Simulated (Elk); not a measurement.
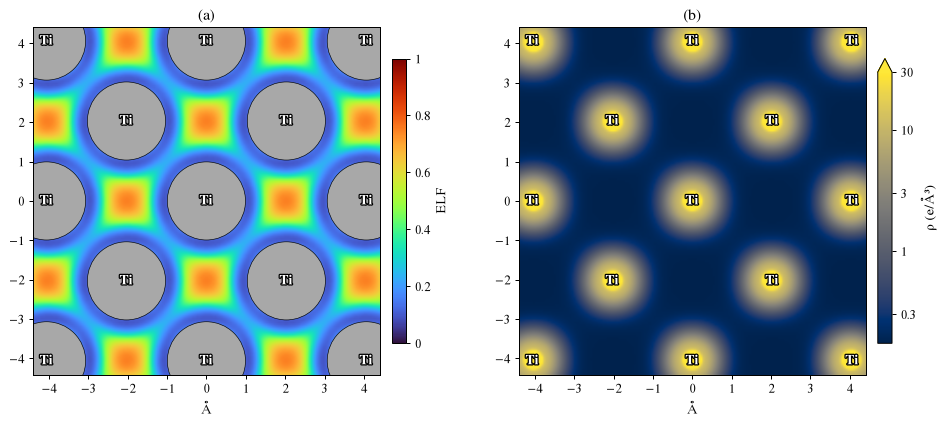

Ti. (a) electron localisation function; (b) electron density on the (100) plane of the conventional cell. Grey discs cover the atomic cores in the ELF map.

Space group Fm-3m.

Level of theory: Elk 11.2.3 (patched build), Kohn-Sham DFT of a periodic cell, PBE, APW+lo converged.

The calculation treats all electrons.

```
Ti
1.0
     4.06000    0.00000    0.00000
     0.00000    4.06000    0.00000
     0.00000    0.00000    4.06000
Ti
4
Cartesian
  0.0000 0.0000 0.0000
  2.0300 2.0300 0.0000
  2.0300 0.0000 2.0300
  0.0000 2.0300 2.0300
```

### What do the fields say about this system?

The plane passes through Ti nuclei.
Ti–Ti (2.87 Å): the density is about 0.2 e/Å³ at the midpoint; the ELF is about 0.25 at the midpoint (no shared electron pair shows on this line).
Between the atoms the lowest density in this plane is 0.17 e/Å³.
The ELF has a maximum of about 0.75 in the space between the atoms, 2.0 Å from six Ti atoms, on no atom or two-centre bond.

Time and hardware: the PBE single point behind this took 9 s on 4 threads of Intel Xeon Platinum 8488C (Sapphire Rapids). Command: `OMP_NUM_THREADS=4 elk`. The host was shared with other jobs.
